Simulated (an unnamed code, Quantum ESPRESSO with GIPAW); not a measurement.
# 27Al NMR parameters across crystals

All values are calculated: GIPAW with PBEsol, plane-wave PAW files from pslibrary 1.0.0 recipes, without spin-orbit coupling and without the macroscopic shape term, which differs by a few ppm between crystals (Quantum ESPRESSO with GIPAW, a patched development version); field gradients by the unnamed code, PAW set soft_2.

Some cells are computed entries of the Materials Project and may be hypothetical forms.

One Al site from each crystal (a cation's neighbours lie within 1.2 to 1.3 times its shortest bond, with room for larger anions, an anion's are the cations that count it, and covalent partners count by their radii):

| crystal | space group | surroundings | neighbours | mean bond (Å) | σ_iso (ppm) | span (ppm) | \|C_Q\| (MHz) |
| --- | --- | --- | --- | --- | --- | --- | --- |
| Li3AlH6 | R-3 | AlH6 | 6 | 1.757 | 603.9 | 7.8 | 1.49 |
| RbAlF4 | P4/mmm | AlF6 | 6 | 1.811 | 548.5 | 41.2 | 8.96 |
| AlBiO3 | Pm-3m | AlO6 | 6 | 1.894 | 541.9 | 0.0 | 0.00 |
| BaAlF5 | P2_12_12_1 | AlF6 | 6 | 1.820 | 540.6 | 22.6 | 5.33 |
| AlCl3 | C2/m | AlCl6 | 6 | 2.318 | 532.4 | 9.6 | 0.17 |
| AlPO4 | P3_221 | AlO4 | 4 | 1.746 | 507.3 | 9.3 | 3.68 |
| AlN | P6_3/mmc | AlN5 | 5 | 1.985 | 503.9 | 150.4 | 6.49 |
| Al2O3 | R3m | AlO5 | 5 | 1.816 | 495.6 | 94.3 | 3.67 |
| SrAl2B2O7 | R32 | AlO4 | 4 | 1.717 | 486.0 | 50.7 | 7.48 |
| KAlH4 | I4_1/a | AlH4 | 4 | 1.645 | 450.0 | 9.6 | 1.89 |

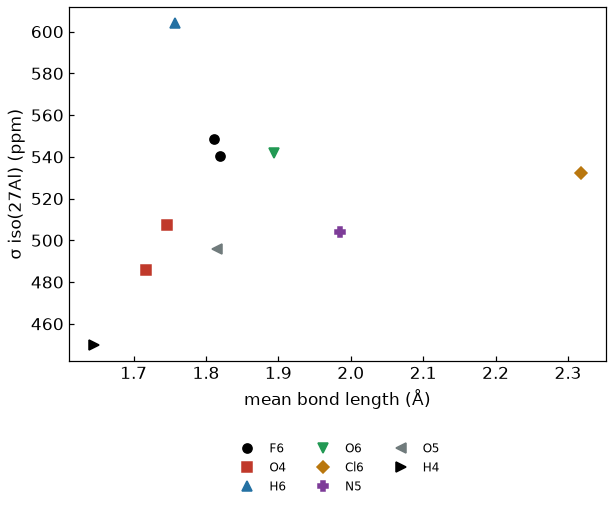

σ_iso against mean bond length, by kind of first shell.

Ranges by kind of site: F6: 540.6 to 548.5 ppm (2 sites); O4: 486.0 to 507.3 ppm (2 sites).

**Question.** Estimate the values for two more sites:

| crystal | space group | surroundings | neighbours | mean bond (Å) |
| --- | --- | --- | --- | --- |
| AlO(OH) | P1 | AlO6 | 6 | 1.915 |
| AlO(OH) | Pnnm | AlO6 | 6 | 1.936 |

Calculated:

| crystal | space group | surroundings | neighbours | mean bond (Å) | σ_iso (ppm) | span (ppm) | \|C_Q\| (MHz) |
| --- | --- | --- | --- | --- | --- | --- | --- |
| AlO(OH) | P1 | AlO6 | 6 | 1.915 | 535.7 | 17.4 | 3.92 |
| AlO(OH) | Pnnm | AlO6 | 6 | 1.936 | 533.1 | 7.3 | 2.24 |

AlO(OH) (P1) differs by 6.2 ppm from the one listed site of the same kind. AlO(OH) (Pnnm) differs by 8.8 ppm from the one listed site of the same kind.

Measured cost of this study's runs, whether or not they are used above (PBEsol), on shared hosts:

| program | run | formula | atoms | k-mesh | cutoff | hardware | runs | wall time |
| --- | --- | --- | --- | --- | --- | --- | --- | --- |
| unnamed code | SCF and fields at the nuclei | AlHO2; SrAl2B2O7 | 8 to 12 | 4×4×4 to 6×5×3 | 420 eV | 4 threads of Arm Neoverse V2 | 2 | 1.8 to 2.6 s each |
| unnamed code | SCF and fields at the nuclei | AlHO2 | 8 | 4×4×6 | 420 eV | 4 threads of Intel Xeon Platinum 8559C (Emerald Rapids) | 1 | 0.52 s |
| unnamed code | SCF and fields at the nuclei | Li3AlH6; BaAlF5; AlPO4 | 18 to 28 | 4×3×2 to 4×4×2 | 420 eV | 8 threads of Arm Neoverse V2 | 3 | 0.66 to 11 s each |
| unnamed code | SCF and fields at the nuclei | AlN | 4 | 8×8×6 | 420 eV | 2 threads of Arm Neoverse V2 | 1 | 0.88 s |
| unnamed code | SCF and fields at the nuclei | AlCl3; RbAlF4; KAlH4 | 6 to 12 | 4×4×3 to 5×5×5 | 420 eV | 4 threads of Arm Neoverse V1 | 3 | 1.2 to 2.5 s each |
| unnamed code | SCF and fields at the nuclei | Al2O3 | 5 | 7×7×7 | 420 eV | 4 threads of Intel Xeon Platinum 8488C (Sapphire Rapids) | 1 | 0.73 s |
| unnamed code | SCF and fields at the nuclei | AlBiO3 | 5 | 9×9×9 | 420 eV | 4 threads of AMD EPYC 9R45 (Zen 5) | 1 | 0.78 s |

Each time is that of one step. Some steps read the files of earlier runs, which need not all be listed here.

[Hosts, paths, dates, database ids (printed as entryN), source tags and the programs' standing remarks are cut or masked in the printed files.]

[This study's Quantum ESPRESSO runs used a patched development version (8.0dev).]
